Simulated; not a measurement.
**EuPd$_{2}$As$_{2}$: single-point calculation**

- system: EuPd$_{2}$As$_{2}$ (P-1, 5 atoms in the cell)
- method: DFT PBE, scalar-relativistic, plane waves, PAW, spin-polarised

The structure derives from a Materials Project entry. Figures and captions count atoms from 1; the log counts them from 0 in places.

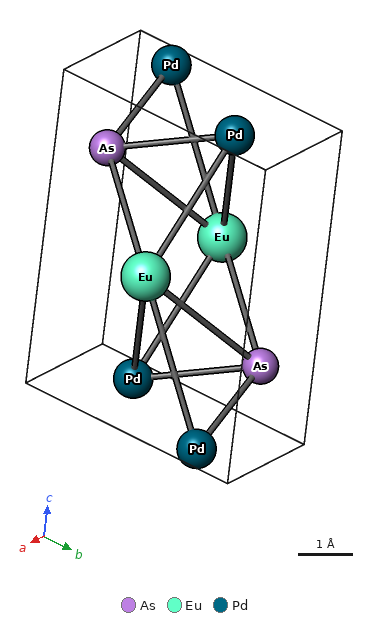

The structure as given in the input (ball-and-stick view of the cell of the calculation, seen slightly off an axis). An atom can appear more than once, as a periodic image.

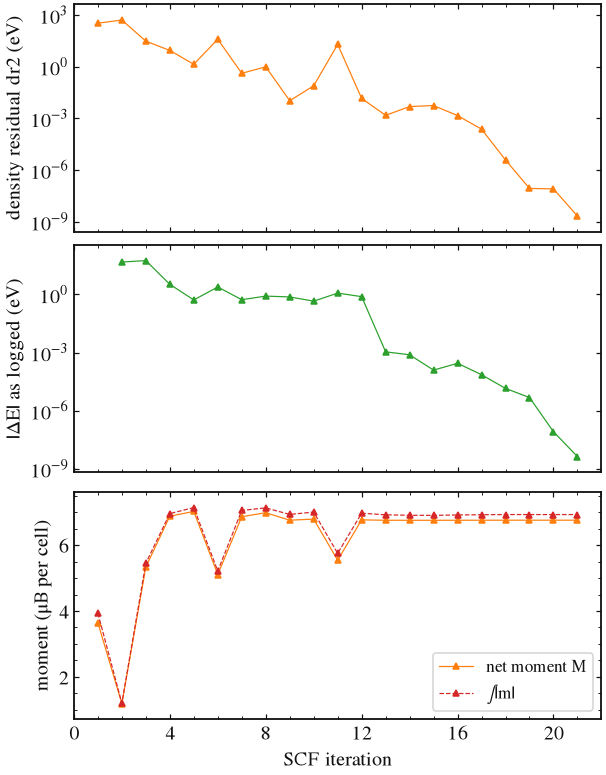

Convergence of the self-consistent field: density residual dr2, size of the energy change and magnetic moment against the SCF iteration. The residual falls unevenly and jumps up by a factor of two or more 5 times on the way down. The net moment goes from 3.6 to 6.8 μB per cell, with excursions between 1.2 and 7.0 on the way.

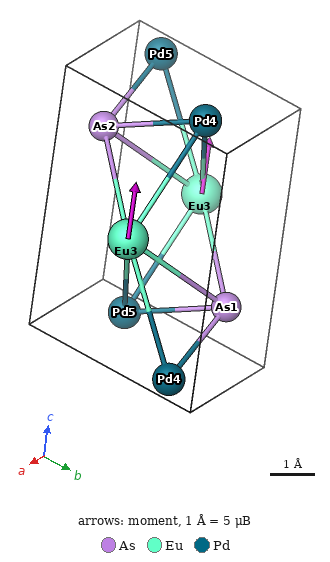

Magnetic moments of the sites as pink arrows (ball-and-stick view of the cell of the calculation, seen slightly off an axis; atoms are numbered from 1 in the order of the input); small moments hardly show. The run is collinear, so the axis drawn is arbitrary. Site moments: Eu3 (6.71 μB). They are counted near the atoms and needn't add up to the moment of the cell.

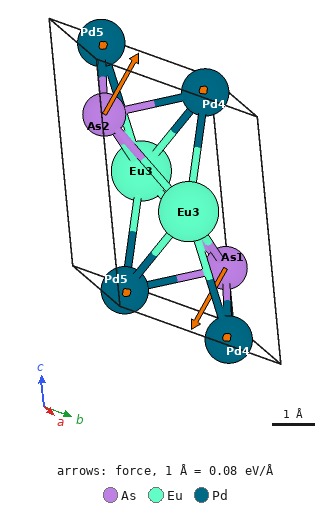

Forces on the atoms as orange arrows (ball-and-stick view of the cell of the calculation, seen slightly off an axis; atoms are numbered from 1 in the order of the input). The largest act on As1, As2 (0.14 eV/Å). The geometry is not a stationary point of this energy.

These pictures come from the run below.

Input file
```yaml
crystal:
  lattice:
    - [4.34911583, 0.0, 0.0]
    - [-0.00991375, 4.34926258, 0.0]
    - [-2.16431621, -2.17194728, 5.1768606]
  atoms:
    - { symbol: As, position: [0.37600487, 0.87861034, 0.25776568] }
    - { symbol: As, position: [0.62399513, 0.12138966, 0.74223432] }
    - { symbol: Eu, position: [0.0, 0.5, 0.5], spin: 7.0 }
    - { symbol: Pd, position: [0.74625055, 0.75062443, 0.99914465] }
    - { symbol: Pd, position: [0.25374945, 0.24937557, 0.00085535] }
basis:
  ecutwfc: 420
kpoints:
  mp_grid: { grid: [4, 4, 4] }
hamiltonian:
  xc: pbe
scf:
  occupations: { method: gaussian, width: 0.1 }
  lower_state_search: "off"
output:
  forces: true
  stress: true
  eigenvalues: true
  populations: true
  hubbard: { sites: [{ species: Eu, l: f }] }
magnetization:
  spin_polarized: true
```

Command:
```bash
dft run input.yaml --threads 8 --pin off --max-ram 14336MiB --backend cpu --events-out ev --progress --plain --runs-dir out
```

Output
```
Eu: projections on atomic orbitals take those of the free atom [Kr 4d10] 4f7 5s2 5p6 5d0 6s2, of charge +0.00 (hamiltonian.pseudopotentials.projection_atoms); the dataset's partial waves leave at most 1.0e-3 of an orbital's norm unspanned inside its sphere
Engine: dft, aarch64-unknown-linux-gnu
Pseudopotentials: kind: paw
Pseudopotential: As, paw, valence charge 15, recommended cutoff 420 eV (normal), As.paw
Pseudopotential: Eu, paw, valence charge 17, recommended cutoff 420 eV (normal), Eu.paw
Pseudopotential: Pd, paw, valence charge 18, recommended cutoff 420 eV (normal), Pd.paw
Functional definition: PBE
  parameter kappa = 0.804
  parameter beta = 0.06672455060314922
  exchange = pbe_x(kappa = kappa, mu = beta*pi^2/3)
  correlation = pbe_c(beta = beta)
Crystal: 5 atoms, lattice volume = 97.923 Å³
Basis set: ecut = 420 eV, 1921 PW (Γ), exchange–correlation on 60×60×90 points (8 copies of the dense FFT grid, shifted against one another)
Bands: 54, of which v1, the nominal top of the filled ones, is band 42 counted from 1 (41 counted from 0)
Symmetry: 2 space group operations
Space group: P-1 (ITA 2), of the structure as read, at distance tolerance 4.6e-5 Å
Magnetic group: BNS 2.4 (UNI 4), of the structure as read, at distance tolerance 4.6e-5 Å
k-points: 36 of 64
Non-local potential: As, projectors of the file, l = 0: 2, l = 1: 2, l = 2: 3, l = 3: 1
Non-local potential: Eu, projectors of the file, l = 0: 3, l = 1: 2, l = 2: 2, l = 3: 3
Non-local potential: Pd, projectors of the file, l = 0: 2, l = 1: 2, l = 2: 2, l = 3: 1
PAW form: soft (Blöchl's): semilocal exchange-correlation on the pseudo side does not see the compensation charge
PAW one-centre angular grid: As, 590 points (default); XC on 64 Gauss nodes
PAW one-centre angular grid: Eu, 590 points (default); XC on 64 Gauss nodes
PAW one-centre angular grid: Pd, 590 points (default); XC on 64 Gauss nodes
Initial density: superposition of atomic densities (chi_scale 0.1, normalization cell)
Starting moments: Σ|m| = 7 μB on 1 of 5 sites
Initial wavefunctions: pseudopotential atomic-orbital guess
Functional: x = pbe(κ = 0.804, μ = 0.2195149727645171), c = pbe(β = 0.06672455060314922)
SCF iter   1: F=—  HF=-32435.813328 eV  |F-HF|=—  |Δ(HF+E_count)|=         —  Δρ=2.52e-1 (↑2.47e-1 ↓2.52e-1)  dr2=3.35e2  dr2_m=3.31e0  M=3.646 μB ∫|m|=3.934 μB  β_m=0.30  ethr=3.10e-3  ⟨swp⟩=5.9  Hψ=12783  notcnv=0
preconditioner: auto → Kerker (q_TF=auto, 2.654 Å⁻¹)  [metal: Δε(μ)=0.003 eV  Ē_g=8.283 eV  σ=0.100 eV  W_gap=0.02  n_scr=32 (ndim 8)  ℏωp=25.2 eV  f_vac=0.000  D(μ)=31.42/eV (n_scr^D=760)]
spin=Collinear: Kerker preconditioning applied to the charge; magnetization (m = ρ↑ − ρ↓) channel mixes plain (no charge-response kernel on spin).
SCF iter   2: F=—  HF=-32483.296484 eV  |F-HF|=—  |Δ(HF+E_count)|=    4.75e1  Δρ=4.94e-1 (↑4.94e-1 ↓2.17e-1)  dr2=5.11e2  dr2_m=1.97e1  M=1.192 μB ∫|m|=1.201 μB  β_m=0.30  ethr=3.10e-3  ⟨swp⟩=6.4  Hψ=11394  notcnv=0  defer=263
SCF iter   3: F=—  HF=-32426.986762 eV  |F-HF|=—  |Δ(HF+E_count)|=    5.63e1  Δρ=2.09e-1 (↑5.59e-2 ↓2.09e-1)  dr2=3.05e1  dr2_m=1.40e1  M=5.335 μB ∫|m|=5.453 μB  β_m=1.00  ethr=3.10e-3  ⟨swp⟩=4.3  Hψ=8668  notcnv=0  defer=314
SCF iter   4: F=—  HF=-32423.632613 eV  |F-HF|=—  |Δ(HF+E_count)|=    3.35e0  Δρ=1.40e-1 (↑1.40e-1 ↓5.61e-2)  dr2=8.74e0  dr2_m=8.42e0  M=6.878 μB ∫|m|=6.956 μB  β_m=1.00  ethr=3.10e-3  ⟨swp⟩=3.7  Hψ=8707  notcnv=0  defer=288
SCF iter   5: F=—  HF=-32423.109068 eV  |F-HF|=—  |Δ(HF+E_count)|=   5.24e-1  Δρ=5.74e-2 (↑5.74e-2 ↓2.46e-2)  dr2=1.38e0  dr2_m=1.45e0  M=7.022 μB ∫|m|=7.139 μB  β_m=1.00  ethr=3.10e-3  ⟨swp⟩=2.9  Hψ=6799  notcnv=0  defer=281
SCF iter   6: F=—  HF=-32425.550052 eV  |F-HF|=—  |Δ(HF+E_count)|=    2.44e0  Δρ=1.91e-1 (↑1.91e-1 ↓1.71e-2)  dr2=3.94e1  dr2_m=8.00e0  M=5.108 μB ∫|m|=5.213 μB  β_m=0.30  ethr=1.66e-3  ⟨swp⟩=4.6  Hψ=10343  notcnv=0  defer=276
SCF iter   7: F=—  HF=-32426.089481 eV  |F-HF|=—  |Δ(HF+E_count)|=   5.39e-1  Δρ=3.90e-2 (↑3.90e-2 ↓1.93e-2)  dr2=4.12e-1  dr2_m=7.60e-1  M=6.862 μB ∫|m|=7.052 μB  β_m=1.00  ethr=1.66e-3  ⟨swp⟩=3.9  Hψ=9091  notcnv=0  defer=221
SCF iter   8: F=—  HF=-32426.914840 eV  |F-HF|=—  |Δ(HF+E_count)|=   8.25e-1  Δρ=2.85e-2 (↑2.85e-2 ↓3.76e-3)  dr2=9.86e-1  dr2_m=1.59e-1  M=6.984 μB ∫|m|=7.130 μB  β_m=1.00  ethr=4.97e-4  ⟨swp⟩=2.1  Hψ=6069  notcnv=0  defer=235
SCF iter   9: F=—  HF=-32427.663152 eV  |F-HF|=—  |Δ(HF+E_count)|=   7.48e-1  Δρ=3.88e-3 (↑3.88e-3 ↓3.21e-3)  dr2=1.06e-2  dr2_m=7.82e-3  M=6.756 μB ∫|m|=6.931 μB  β_m=0.30  ethr=4.97e-4  ⟨swp⟩=3.2  Hψ=7439  notcnv=0  defer=235
Mixer restart at iter 9: flushing history
spin-set hold released at iteration 9 (site moments contracting): the magnetisation degrees of freedom join the quasi-Newton model from the next iteration; the mixer history was flushed
SCF iter  10: F=—  HF=-32428.115270 eV  |F-HF|=—  |Δ(HF+E_count)|=   4.52e-1  Δρ=5.83e-3 (↑5.83e-3 ↓3.04e-3)  dr2=7.78e-2  dr2_m=4.70e-3  M=6.789 μB ∫|m|=7.003 μB  β_m=0.65  ethr=1.27e-5  ⟨swp⟩=2.1  Hψ=7023  notcnv=0  defer=238
SCF iter  11: F=—  HF=-32429.299231 eV  |F-HF|=—  |Δ(HF+E_count)|=    1.18e0  Δρ=1.36e-1 (↑1.36e-1 ↓1.23e-2)  dr2=1.97e1  dr2_m=4.24e0  M=5.542 μB ∫|m|=5.750 μB  β_m=0.37  ethr=1.27e-5  ⟨swp⟩=4.4  Hψ=12070  notcnv=0  defer=323  recentre
SCF iter  12: F=—  HF=-32428.525523 eV  |F-HF|=—  |Δ(HF+E_count)|=   7.74e-1  Δρ=1.99e-3 (↑1.99e-3 ↓1.68e-3)  dr2=1.44e-2  dr2_m=5.07e-4  M=6.766 μB ∫|m|=6.968 μB  β_m=0.44  ethr=1.27e-5  ⟨swp⟩=4.3  Hψ=11449  notcnv=0  defer=247
SCF iter  13: F=—  HF=-32428.526609 eV  |F-HF|=—  |Δ(HF+E_count)|=   1.09e-3  Δρ=2.22e-3 (↑2.22e-3 ↓8.83e-4)  dr2=1.50e-3  dr2_m=2.07e-3  M=6.754 μB ∫|m|=6.919 μB  β_m=0.72  ethr=1.27e-5  ⟨swp⟩=2.2  Hψ=5574  notcnv=0  defer=247
SCF iter  14: F=—  HF=-32428.527379 eV  |F-HF|=—  |Δ(HF+E_count)|=   7.70e-4  Δρ=2.30e-3 (↑2.30e-3 ↓3.98e-4)  dr2=4.85e-3  dr2_m=1.38e-3  M=6.753 μB ∫|m|=6.906 μB  β_m=0.79  ethr=1.80e-6  ⟨swp⟩=2.1  Hψ=6124  notcnv=0  defer=247
SCF iter  15: F=—  HF=-32428.527503 eV  |F-HF|=—  |Δ(HF+E_count)|=   1.24e-4  Δρ=2.23e-3 (↑2.23e-3 ↓2.64e-4)  dr2=5.56e-3  dr2_m=1.11e-3  M=6.753 μB ∫|m|=6.903 μB  β_m=0.74  ethr=1.80e-6  ⟨swp⟩=1.0  Hψ=3622  notcnv=0  defer=247
SCF iter  16: F=—  HF=-32428.527222 eV  |F-HF|=—  |Δ(HF+E_count)|=   2.80e-4  Δρ=1.09e-3 (↑1.09e-3 ↓2.04e-4)  dr2=1.45e-3  dr2_m=2.69e-4  M=6.754 μB ∫|m|=6.915 μB  β_m=0.67  ethr=1.80e-6  ⟨swp⟩=1.5  Hψ=3720  notcnv=0  defer=247
SCF iter  17: F=—  HF=-32428.527151 eV  |F-HF|=—  |Δ(HF+E_count)|=   7.17e-5  Δρ=4.48e-4 (↑4.48e-4 ↓7.39e-5)  dr2=2.37e-4  dr2_m=4.65e-5  M=6.755 μB ∫|m|=6.922 μB  β_m=0.46  ethr=1.74e-6  ⟨swp⟩=1.0  Hψ=3628  notcnv=0  defer=247
SCF iter  18: F=—  HF=-32428.527137 eV  |F-HF|=—  |Δ(HF+E_count)|=   1.41e-5  Δρ=5.16e-5 (↑5.16e-5 ↓1.74e-5)  dr2=3.84e-6  dr2_m=4.82e-7  M=6.756 μB ∫|m|=6.928 μB  β_m=0.53  ethr=2.86e-7  ⟨swp⟩=1.3  Hψ=3693  notcnv=0  defer=247
SCF iter  19: F=—  HF=-32428.527132 eV  |F-HF|=—  |Δ(HF+E_count)|=   4.77e-6  Δρ=6.60e-6 (↑6.60e-6 ↓5.04e-6)  dr2=8.62e-8  dr2_m=1.05e-8  M=6.756 μB ∫|m|=6.927 μB  β_m=0.77  ethr=1.20e-10  ⟨swp⟩=11.8  Hψ=22214  notcnv=0
iter 20 met the thresholds in force, and the SCF goes on: an eigenvalue changes by 1.50 meV, over its tolerance of 0.50 meV (output.eigenvalues, Limitations)
SCF iter  20: F=-32428.527132 eV  HF=-32428.527132 eV  |F-HF|=5.69e-8  |Δ(HF+E_count)|=   8.18e-8  Δρ=7.24e-6 (↑7.24e-6 ↓2.16e-6)  dr2=8.02e-8  dr2_m=8.48e-9  M=6.756 μB ∫|m|=6.927 μB  β_m=0.83  ethr=1.04e-10  ⟨swp⟩=2.9  Hψ=12134  notcnv=0
SCF iter  21: F=-32428.527132 eV  HF=-32428.527132 eV  |F-HF|=1.12e-9  |Δ(HF+E_count)|=   4.25e-9  Δρ=9.53e-7 (↑9.53e-7 ↓5.34e-7)  dr2=2.15e-9  dr2_m=1.78e-10  M=6.756 μB ∫|m|=6.927 μB  ethr=9.66e-11  ⟨swp⟩=3.0  Hψ=10939  notcnv=0
SCF 1 converged in 21 iterations: F = -32428.527132 eV  dr2 = 2.15e-9
  greatest PAW one-centre occupation: 0.999 electrons in one spin orbital (limit 2), on the As atom at site 1 (counted from 0), in its partial waves of l = 2
SCF converged after 21 iterations
an eigenvalue changed by more than its tolerance at an iteration that met the thresholds in force, so the SCF went on 1 time: the last check found none over its tolerance
Magnetization: 6.7559 μB (44.8779 up, 38.1221 down)
Absolute magnetization: 6.9257 μB (∫|ρ↑−ρ↓|, with the PAW one-centre terms)
Spin contamination: 0.0865 ħ² per cell (⟨S²⟩ above its minimum at these occupations)
Per-site moments (μB) at R_I (Å): [(-0.01611108566783113, 1.034624674922646), (-0.016111085667831485, 1.034624674922646), (6.7085305016551455, 1.3644397158106123), (-0.019694474311049624, 1.0501013016676473), (-0.019694474311049665, 1.0501013016676473)]
Free energy (F): -32428.527132 eV
Harris-Foulkes:  -32428.527132 eV  (|F-HF|=1.12e-9)
Internal energy: -32428.505306 eV  (E = F + TS)
E sigma→0 (E₀):  -32428.516219 eV
Entropy (-TS):   -0.021826 eV (-4.365 meV/atom)
Fermi energy:    14.938962 eV
--- Per-component energies (eV) ---
  E_band       = -743.665455
  E_kinetic    = 1592.152662
  E_local      = -9347.546774  (includes V_loc(G=0)·N_el)
  E_nonlocal   = -437.387947
  E_hartree    = 4328.161897
  E_xc         = -676.714283
  E_vxc        = -789.717237  (∫ρ·V_xc dr)
  E_paw        = -17558.828796  (= ΣΔE_a)
  E_vpaw       = -417.487544  (= ΣTr[D̂ρ^β])
  E_aug_tail   = 0.000441  (compensation charges beyond the density's cutoff)
  E_ewald      = -10328.342506
  E_smearing   = -0.021826  (= −TS)
  E_closure    = 0.000000  (closes the sum)
  Σ components = -32428.527132   (vs F -32428.527132, Δ=0.00e0)
--- Forces (eV/Å), atoms counted from 1 ---
  atom   1  As     0.00186570    -0.01855365    -0.13557966
  atom   2  As    -0.00186570     0.01855365     0.13557966
  atom   3  Eu     0.00000000     0.00000000     0.00000000
  atom   4  Pd     0.01159772    -0.01783395     0.00944370
  atom   5  Pd    -0.01159772     0.01783395    -0.00944370
  max |Σ_I F_I| component: 0.00e0 eV/Å
--- Stress (GPa, compression-positive) ---
        0.619958       0.043109      -0.037484
        0.043109       0.702699      -0.068323
       -0.037484      -0.068323       0.591807
  P = ⅓ Tr σ = 0.6382 GPa (6.382 kbar)
--- Band table (eV; the first three rows and the last of 72) ---
  k-point 0 ↑: bands = ["-69.4649", "-69.4571", "-35.2539", "-35.2439", "-35.2386", "-35.2343", "-35.1792", "-35.1757", "-26.2420", "-21.0537", "-20.9993", "-20.9988", "-20.9672", "-20.9668", "-20.9577", "-20.9167", "-20.9146", "-20.9135", "-20.9095", "-4.9738", "-4.9674", "-4.9668", "2.0522", "4.6880", "8.5946", "10.1627", "10.1737", "10.8847", "11.3545", "11.7202", "11.7329", "12.4610", "12.5001", "12.9474", "13.4843", "13.4976", "13.8098", "14.4571", "14.4604", "14.6718", "14.7198", "14.7349", "14.7354", "14.7422", "15.0336", "15.7918", "15.7992", "16.6053", "18.0886", "18.6465", "19.2703", "19.2747", "20.3699", "20.3898"]
  k-point 1 ↑: bands = ["-69.4649", "-69.4571", "-35.2539", "-35.2439", "-35.2386", "-35.2343", "-35.1791", "-35.1757", "-26.2418", "-21.0537", "-20.9992", "-20.9988", "-20.9673", "-20.9668", "-20.9578", "-20.9175", "-20.9138", "-20.9132", "-20.9097", "-4.9838", "-4.9670", "-4.9663", "2.2661", "4.2687", "8.9454", "10.2235", "10.2328", "10.8939", "11.1009", "11.4729", "11.4858", "12.1960", "12.9483", "13.0635", "13.4280", "13.4351", "13.8100", "14.6244", "14.6256", "14.6757", "14.6820", "14.7275", "14.7816", "14.7820", "15.5348", "16.4409", "16.4446", "16.6230", "17.9751", "18.3557", "18.6473", "19.5828", "19.6118", "19.7649"]
  k-point 2 ↑: bands = ["-69.4649", "-69.4571", "-35.2540", "-35.2439", "-35.2386", "-35.2343", "-35.1791", "-35.1757", "-26.2416", "-21.0536", "-20.9992", "-20.9987", "-20.9673", "-20.9668", "-20.9578", "-20.9180", "-20.9133", "-20.9129", "-20.9101", "-4.9938", "-4.9664", "-4.9658", "2.5617", "3.8212", "9.0871", "10.3155", "10.3222", "10.9030", "11.0501", "11.2031", "11.2175", "11.9854", "12.9488", "13.4646", "13.4709", "13.8098", "14.5060", "14.6613", "14.6918", "14.6932", "14.6943", "14.7072", "14.8250", "14.8255", "15.6686", "15.9114", "16.8150", "17.3683", "17.3804", "17.8721", "18.4799", "18.9888", "19.0211", "20.3987"]
  k-point 35 ↓: bands = ["-69.4766", "-69.4765", "-35.2659", "-35.2629", "-35.2607", "-35.2577", "-35.1890", "-35.1878", "-23.2135", "-21.0566", "-21.0035", "-21.0029", "-20.9719", "-20.9705", "-20.9605", "-20.9214", "-20.9181", "-20.9172", "-20.9144", "-2.8476", "-2.8364", "-2.7215", "2.7005", "4.7265", "9.4665", "9.5801", "10.5912", "10.8966", "11.3636", "11.6263", "11.6572", "11.8024", "12.1004", "12.5890", "12.6010", "13.1135", "13.5761", "14.0696", "14.3042", "15.9630", "18.6661", "18.8187", "19.2077", "19.2794", "19.2962", "19.3429", "19.3632", "19.3831", "19.8952", "20.3111", "20.3267", "20.7968", "21.2139", "21.7208"]
--- Löwdin populations: 5 sites ---
  site symbol       q [e]    m [muB]
     0     As     15.4004    -0.0344
     1     As     15.4004    -0.0344
     2     Eu     17.1866     6.8474
     3     Pd     17.3004    -0.0143
     4     Pd     17.3004    -0.0143
  spilling = 0.004962 (of n_electrons = 83.000000)
--- Occupation matrices: 1 shell (Löwdin-built; ε = 2.00e-2, provisional) ---
  Eu2 f_4F: site group Ci (-1)
  Eu2 f_4F up     Tr n = 6.7516  λ = 0.922 0.950 0.959 0.960 0.980 0.990 0.990  [z(x2-y2) 1.00 Au(1.00) | 6× y(3x2-y2) 0.17 Au(1.00)]
  Eu2 f_4F dn     Tr n = 0.0340  λ = 0.004 0.004 0.004 0.006 0.006 0.006 0.006  [7× z3 0.14 Au(1.00)]
  Tr n, λ and their labels are of the run-group-symmetrised matrices; stabiliser: 2 of 4 elements of G0×{1,Θ} (closed), max defect 8.3e-16 at τ = 4.2e-3
```

File populations.tsv
```
# site	symbol	l	j	q_up	q_dn
# orbitals = lowdin
# n_electrons = 83.000000
# spilling = 0.004962
# projection_atom_Eu: [Kr 4d10] 4f7 5s2 5p6 5d0 6s2
0	As	0_4S	-	0.829768	0.833791
0	As	1_4P	-	1.853707	1.884084
0	As	2_3D	-	4.999558	4.999524
1	As	0_4S	-	0.829768	0.833791
1	As	1_4P	-	1.853707	1.884084
1	As	2_3D	-	4.999558	4.999524
2	Eu	0_5S	-	0.986527	0.989246
2	Eu	0_6S	-	0.272872	0.255395
2	Eu	1_5P	-	2.995476	2.993652
2	Eu	2_5D	-	1.010508	0.897285
2	Eu	3_4F	-	6.751604	0.033987
3	Pd	0_4S	-	0.995179	0.995001
3	Pd	1_4P	-	2.995728	2.995542
3	Pd	2_4D	-	4.652143	4.666791
4	Pd	0_4S	-	0.995179	0.995001
4	Pd	1_4P	-	2.995728	2.995542
4	Pd	2_4D	-	4.652143	4.666791
```

Results in brief

| quantity | value |
| --- | --- |
| outcome | converged |
| space group (tolerance 0.01 Å) | P-1 (2) |
| electrons treated | 83 |
| free energy | −32428.5271 eV |
| Fermi energy | 14.939 eV |
| gap on the k-point mesh | none (metallic) |
| net moment of the cell | 6.76 μB |
| integrated absolute moment | 6.93 μB |
| pressure | 0.64 GPa |
| largest force (length of the vector) | 0.137 eV/Å |
| hardware | 8 threads of Arm Neoverse V1, 24 GiB of memory available, shared host |
| wall time | 9.9 s (CPU time 71 s) |
| peak memory | 0.76 GiB |

Notes

The electronic state found may not be the lowest one.
